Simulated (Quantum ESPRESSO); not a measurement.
# The crystal structure of MgCO₃

Magnesite (MgCO₃), trigonal, space group R3̄c (No. 167), with a = 4.647 Å and c = 14.907 Å. This is the relaxed structure, by PBEsol in Quantum ESPRESSO.

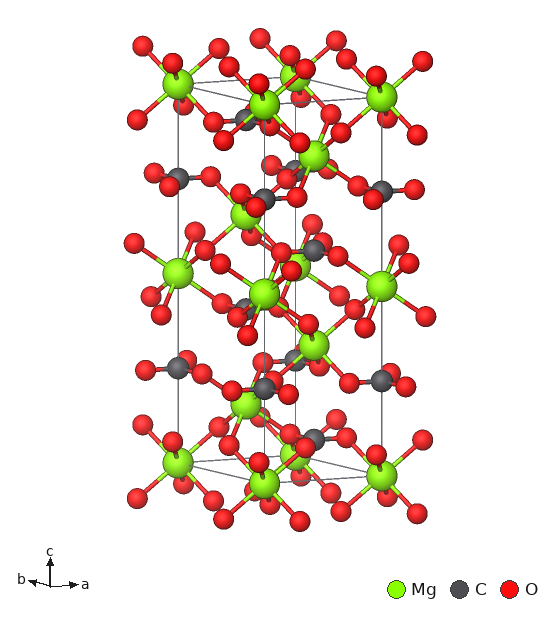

Thin lines mark the conventional cell. Atoms beyond the cell are drawn where they complete the neighbours of those inside.

Around each Mg lie six O, at the corners of an octahedron, 2.10 Å away. Around each C lie three O, in a flat triangle, 1.29 Å away. The MgO₆ octahedra share corners with one another. Each O is bound to one C and two Mg. Taken together, the bonds run through the whole crystal in three dimensions.

With 6 formula units in a cell of 278.7 Å³ the density is 3.01 g/cm³.

The run (Quantum ESPRESSO's pw.x, cell relaxation, PBEsol, MgCO3, 10 atoms, k-mesh 6×6×6, cutoff 1142.9 eV) took 6.2 min on 4 MPI ranks of Arm Neoverse V1, shared host.

[This study's Quantum ESPRESSO runs used version 7.5.]
